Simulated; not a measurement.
**CHB (singlet): one geometry, many settings at scale of all distances = 1.325**

Aim: run CHB (singlet) at one geometry under a spread of methods and options, and see what each costs and gives.

Method: the settings change from run to run; program: unnamed code, Gaussian basis.

18 further runs of the same task are left out: 2 for a mislabelled method, 1 for a known fault of the program, 14 that didn't finish, 1 set aside as unsound or not needed.

## (1) What is computed

The geometry derives from a PBE0/def2-TZVP stationary point (not a proven minimum). All distances are scaled together.

3 atoms, charge 0, spin multiplicity 1.

Atoms are counted from 1 here; the program's logs count them from 0.

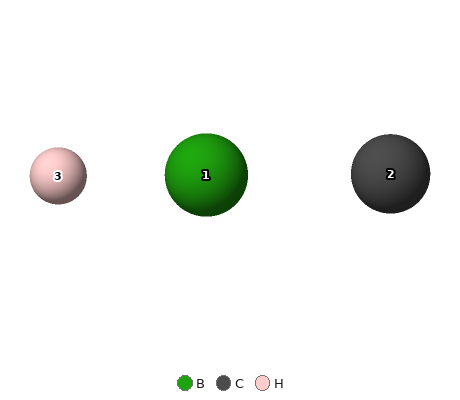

The structure; boron green, carbon dark grey, hydrogen pink; atoms are numbered from 1 in the order of the file.

## (2) BCCD(T)/cc-pVTZ-DK

in.yaml

```yaml
crystal:
  periodic: [false, false, false]
  atoms:
    - {symbol: B, position_ang: [0.000000, 0.000000, 0.126768]}
    - {symbol: C, position_ang: [0.000000, 0.000000, -1.813240]}
    - {symbol: H, position_ang: [0.000000, 0.000000, 1.686473]}
basis:
  gaussian: {orbitals: cc-pVTZ-DK}
magnetization: {spin_polarized: false}
hamiltonian: {xc: {name: r2SCAN}}
correlation: {method: bccd_t, electrons: outside_noble_gas}
```

Launch:

```
$ dft run in.yaml --threads 1 --pin off --events-out ev --progress --plain --max-ram 2393MiB
```

What it wrote, cut to the lines that bear on the results:

```text
Functional definition: r2SCAN
  name "r2SCAN"
  cite "Furness, Kaplan, Ning, Perdew & Sun, J. Phys. Chem. Lett. 11, 8208 (2020) doi:10.1021/acs.jpclett.0c02405"
  cite "Furness, Kaplan, Ning, Perdew & Sun, J. Phys. Chem. Lett. 11, 9248 (2020) doi:10.1021/acs.jpclett.0c03077"
  parent r2scan
[...]
434 factors; integrals over basis functions are off by at most 7.6e-4 eV
[...]
mean field -1718.93664024 eV, -63.1697563917 hartree, gradient 6.6e-7 eV, S^2 0.000000; 2 other end points of the search recorded, 0 dependent functions left out; unrestricted orbitals would lower it
[...]
unrestricted determinant -1710.09066294 eV, -62.8446727221 hartree, S^2 1.0125
2 core orbitals not correlated: weight in the atoms' cores, before any rotation towards them, 1.000 or more for the frozen orbitals, at most 0.000 for the correlated occupied ones
reference -1708.45725121 eV, -62.7846459479 hartree; 4, 4 occupied and 68, 68 virtual orbitals, 434 factors
second order -6.78340491 eV of doubles, -0.29906932 eV of singles
cycle   1  -6.82234439 eV  change    2.5e-1 eV  update   1.4e-1
[...]
cycle  16  -7.43030523 eV  change   -3.5e-6 eV  update   4.7e-6
perturbative correction -0.53110877 eV, -0.0195178873 hartree
Total energy: -1716.41866521 eV, -63.0772225159 hartree
Relativity: scalar
```

Run time: 3.8 s. Hardware: 1 thread of Arm Neoverse V1, shared host.

From the report: correlation -7.9614 eV; largest double amplitude 0.20.

## (3) CCSD on RHF/cc-pVTZ

in.yaml, as its differences from that of step 2:

```diff
@@ -7,5 +7,6 @@
 basis:
-  gaussian: {orbitals: cc-pVTZ-DK}
+  gaussian: {orbitals: cc-pVTZ}
 magnetization: {spin_polarized: false}
-hamiltonian: {xc: {name: r2SCAN}}
-correlation: {method: bccd_t, electrons: outside_noble_gas}
+correlation: {method: ccsd, electrons: outside_noble_gas}
+accuracy: high
+output: {forces: true}
```

Same command.

What it wrote, cut to the lines that bear on the results:

```text
Functional definition: HF
  name "HF"
  cite "Fock, Z. Phys. 61, 126 (1930) doi:10.1007/BF01340294"
  parent pbe
[...]
1084 factors; integrals over basis functions are off by at most 2.8e-9 eV
[...]
mean field -1708.32191911 eV, -62.7796725850 hartree, gradient 4.5e-8 eV, S^2 0.000000; 9 other end points of the search recorded, 0 dependent functions left out; unrestricted orbitals would lower it
[...]
determinant -1708.32191911 eV, -62.7796725850 hartree, with singles and doubles -1715.51659128 eV, -63.0440719105 hartree
determinant -1702.30524405 eV, -62.5585638550 hartree, with singles and doubles -1710.63855859 eV, -62.8648075156 hartree
[...]
unrestricted determinant -1709.59852867 eV, -62.8265871212 hartree, S^2 1.1183
2 core orbitals not correlated: weight in the atoms' cores, before any rotation towards them, 1.000 or more for the frozen orbitals, at most 0.000 for the correlated occupied ones
reference -1708.32191911 eV, -62.7796725850 hartree; 4, 4 occupied and 68, 68 virtual orbitals, 1084 factors
second order -6.02019283 eV of doubles, -0.00000000 eV of singles
cycle   1  -6.99672490 eV  change   -3.7e-1 eV  update   3.3e-2
[...]
cycle  28  -7.04201516 eV  change  -3.5e-10 eV  update  3.7e-10
WARN: the results are in doubt because among natural orbitals full CI differs from the method by -0.136 eV
[...]
Total energy: -1715.36393427 eV, -63.0384618690 hartree
Atom 0 at     0.000000     0.000000     0.126768 Å, force    -0.000000    -0.000000    -1.290320 eV/Å
Atom 1 at     0.000000     0.000000    -1.813240 Å, force    -0.000000     0.000000     5.207722 eV/Å
Atom 2 at     0.000000     0.000000     1.686473 Å, force     0.000000     0.000000    -3.917403 eV/Å
Dipole moment:     0.000000    -0.000000     0.371417 e Å
In doubt: among natural orbitals full CI differs from the method by -0.136 eV
```

Wall time 15 s (1 thread of Arm Neoverse V1, shared host); peak memory 0.34 GiB.

From the report: correlation -7.0420 eV; T1 0.055; largest double amplitude 0.19. Mind the lines of doubt at the end of the log.

## (4) CCSDT on UHF/6-31++G**

in.yaml

```yaml
crystal:
  periodic: [false, false, false]
  atoms:
    - {symbol: B, position_ang: [0.000000, 0.000000, 0.126768]}
    - {symbol: C, position_ang: [0.000000, 0.000000, -1.813240]}
    - {symbol: H, position_ang: [0.000000, 0.000000, 1.686473]}
basis:
  gaussian: {orbitals: "6-31++G**"}
magnetization: {spin_polarized: true, initial_magnetization: 0}
correlation: {method: ccsdt, electrons: outside_noble_gas}
scf: {omitted_lower_state_checks: [cluster_reference]}
```

The command is unchanged.

What it wrote, cut to the lines that bear on the results:

```text
Functional definition: HF
  name "HF"
  cite "Fock, Z. Phys. 61, 126 (1930) doi:10.1007/BF01340294"
  parent pbe
[...]
705 factors; integrals over basis functions are off by at most 2.4e-7 eV
[...]
mean field -1709.14036660 eV, -62.8097499756 hartree, gradient 1.9e-6 eV, S^2 1.094533; 25 other end points of the search recorded, 0 dependent functions left out
2 core orbitals not correlated: weight in the atoms' cores, before any rotation towards them, 1.000 or more for the frozen orbitals, at most 0.000 for the correlated occupied ones
reference -1709.14036660 eV, -62.8097499756 hartree; 4, 4 occupied and 38, 38 virtual orbitals, 705 factors
second order -3.85026999 eV of doubles, -0.00000000 eV of singles
cycle   1  -4.47545241 eV  change   -6.3e-1 eV  update   1.1e-1
[...]
cycle  42  -5.95184028 eV  change    7.1e-8 eV  update   1.3e-7
WARN: the results are in doubt because among natural orbitals full CI differs from the method by +0.530 eV
Total energy: -1715.09220688 eV, -63.0284760714 hartree
In doubt: among natural orbitals full CI differs from the method by +0.530 eV
Checks for a lower state left out: cluster_reference
```

It took 17 s on 1 thread of Arm Neoverse V1, shared host.

From the report: ⟨S²⟩ of the determinant 1.095 (pure singlet: 0.00); correlation -5.9518 eV; T1 0.143; largest double amplitude 0.59. The determinant is far from a pure spin state, so its energy mixes those of several spin states (harmless only where they are near-degenerate, as at dissociation). The program marks this result as in doubt; its last lines say why.

## (5) The runs in one table

 † marks a result that the program doubts.

```csv
level,correlated,functions,energy (eV),time
BCCD(T)/cc-pVTZ-DK (on r2SCAN orbitals),outside noble gas,74,-1716.4187,3.8 s
CCSD on RHF/cc-pVTZ †,outside noble gas,74,-1715.3639,15 s
CCSDT on UHF/6-31++G** †,outside noble gas,44,-1715.0922,17 s
```

## (6) Summary of results

| quantity | value |
| --- | --- |
| runs | 3 |
| quickest | BCCD(T)/cc-pVTZ-DK (on r2SCAN orbitals), 3.8 s |
| slowest | CCSDT on UHF/6-31++G** †, 17 s |

Total energies in different bases, with other cores or another treatment of relativity can't be set against each other. CCSDT on UHF/6-31++G** † took 4 times as long as BCCD(T)/cc-pVTZ-DK (on r2SCAN orbitals); the jobs differ in more than the method.
